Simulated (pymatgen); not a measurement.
# X-ray and neutron powder patterns of Mg₂FeH₆

Mg₂FeH₆ (space group Fm3̄m, No. 225), with a = 6.430 Å. The two patterns below are simulations from the same structure, for Cu Kα₁ radiation (1.5406 Å) and neutrons of 1.225 Å (without magnetic scattering). The axis d doesn’t depend on the wavelength, so lines of the same planes stand at the same place.

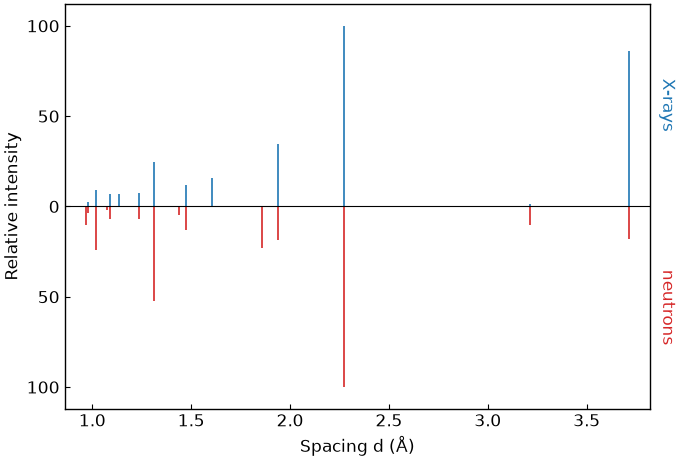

(220), at d = 2.273 Å, is the strongest line with both in the range shown. (422) goes from 25 % with X-rays to 52 % with neutrons. (111) goes from 86 % with X-rays to 18 % with neutrons. X-rays scatter from electrons, so Fe with 26 of them outweighs H with 1, and the atoms' scattering falls off towards small d. Neutrons scatter from nuclei, without such a fall-off, and with scattering lengths that have nothing to do with the number of electrons: 9.4 fm for Fe, 5.4 fm for Mg and −3.7 fm for H. The negative sign of H means a phase opposite to that of the other nuclei. The X-ray pattern was computed with B factors of 1.1 to 2.3 Å², the neutron pattern with B factors of 1.3 to 2.3 Å². Both patterns are scaled to their strongest line in the range shown; lines under about 0.5 % are missing.

What the underlying runs cost (pymatgen, Mg2FeH6), all on 1 thread of Arm Neoverse V1, shared host:

| run | wall time |
| --- | --- |
| X-ray powder pattern | 1.6 s |
| neutron powder pattern | 2 s |
